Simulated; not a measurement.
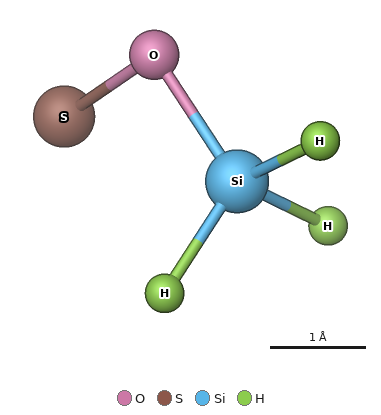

The structure (ball-and-stick view, seen at a tilt). Bond lengths as drawn: H–Si 1.49 to 1.52 Å, O–S 1.77 Å and O–Si 1.63 Å.

# SiH3SO (charge −1): single-point calculation

The run: single-point calculation of SiH3SO, charge −1. Method and program: RKS B3LYP-D4/def2-TZVPPD.

The geometry comes from this level: PBE0-D4/def2-TZVPD.

### Input file
```yaml
crystal:
  periodic: [false, false, false]
  atoms:
    - {symbol: O, position_ang: [0.359057, -0.295721, 1.157944]}
    - {symbol: S, position_ang: [1.495103, -1.287600, 0.230217]}
    - {symbol: Si, position_ang: [-0.279292, 0.567269, -0.070116]}
    - {symbol: H, position_ang: [-1.066847, -0.197951, -1.082926]}
    - {symbol: H, position_ang: [0.649320, 1.491655, -0.787589]}
    - {symbol: H, position_ang: [-1.292158, 1.479113, 0.598790]}
basis:
  gaussian: {orbitals: "def2-TZVPPD.json"}
total_charge: -1
hamiltonian: {xc: {name: B3LYP}, dispersion: d4}
```

Launch command:
```bash
dft run in.yaml --threads 2 --pin off --events-out ev --progress --plain --max-ram 4352MiB
```

### What the program printed
```
Functional definition: B3LYP
  name "B3LYP"
  cite "Stephens, Devlin, Chabalowski & Frisch, J. Phys. Chem. 98, 11623 (1994) doi:10.1021/j100096a001"
  cite "Becke, Phys. Rev. A 38, 3098 (1988) doi:10.1103/PhysRevA.38.3098"
  cite "Lee, Yang & Parr, Phys. Rev. B 37, 785 (1988) doi:10.1103/PhysRevB.37.785"
  cite "Vosko, Wilk & Nusair, Can. J. Phys. 58, 1200 (1980) doi:10.1139/p80-159"
  parameter a0 = 0.2
  parameter ax = 0.72
  parameter ac = 0.81
  exchange = (1 - a0 - ax)*slater_x + ax*b88_x + a0*exact_x
  correlation = (1 - ac)*vwn_rpa_c + ac*lyp_c
1020 factors; their error is unknown
mean field evaluation 1: about -20812.1913 eV, gradient 1.8e1 eV
mean field evaluation 2: about -20812.4015 eV, gradient 1.5e1 eV
mean field evaluation 4: about -20812.8714 eV, gradient 2.5e0 eV
mean field evaluation 8: about -20812.9144 eV, gradient 2.9e-2 eV
mean field -20812.91444881 eV, -764.8604984936 hartree, gradient 2.8e-5 eV, S^2 0.000000; 0 other end points of the search recorded, 0 dependent functions left out
reference -20812.91470944 eV, -764.8605080715 hartree; 21, 21 occupied and 169, 169 virtual orbitals, 1020 factors
Total energy: -20813.15381944 eV, -764.8692952021 hartree
```

### Key numbers

- outcome: converged
- total energy: −20813.1538 eV
- mean-field energy: −20812.9147 eV
- dispersion energy: −0.2391 eV
- SCF solution under orbital rotations: stable
- hardware: 2 threads of Intel Xeon @ 2.50GHz, 11 GiB of memory available, shared host
- wall time: 6 s (CPU time 11 s)
- peak memory: 0.44 GiB
